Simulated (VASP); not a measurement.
# HfO₂: electron bands

HfO₂ in the cubic space group Fm3̄m; a = 5.115 Å. The plot shows bands calculated in VASP with the PBE functional (a plane-wave cutoff of 460 eV and 8 × 8 × 8 k-points). Dots are the computed points. Zero is the top of the valence band.

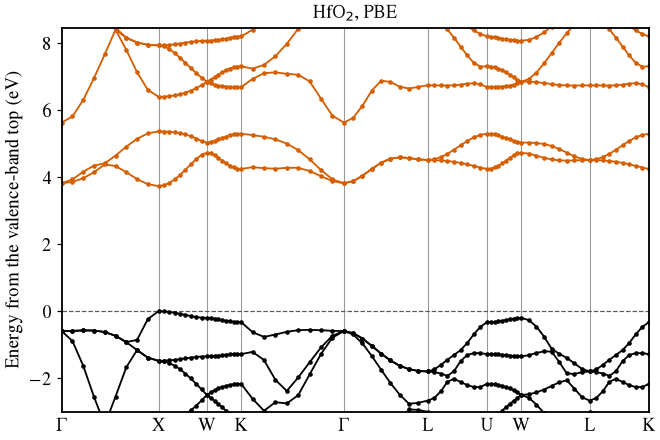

## Exercises

1. Where on the path is the highest filled state?
2. Where is the bottom of the conduction band?
3. Is the gap on this path direct, and how large is it?

## Answers

1. At X.
2. At X.
3. Direct, 3.73 eV.

Gaps from PBE tend to fall short of measured ones, often by a third or more. The run leaves out spin–orbit coupling, which for Hf splits and shifts bands noticeably. Pure HfO₂ takes this form only at high temperature.

Cost of the run (VASP, SCF and bands, PBE, HfO2, 3 atoms, k-mesh 8×8×8, cutoff 460 eV): 8.6 s of wall time on 4 MPI ranks of Intel Xeon 6975P-C (Granite Rapids), shared host.
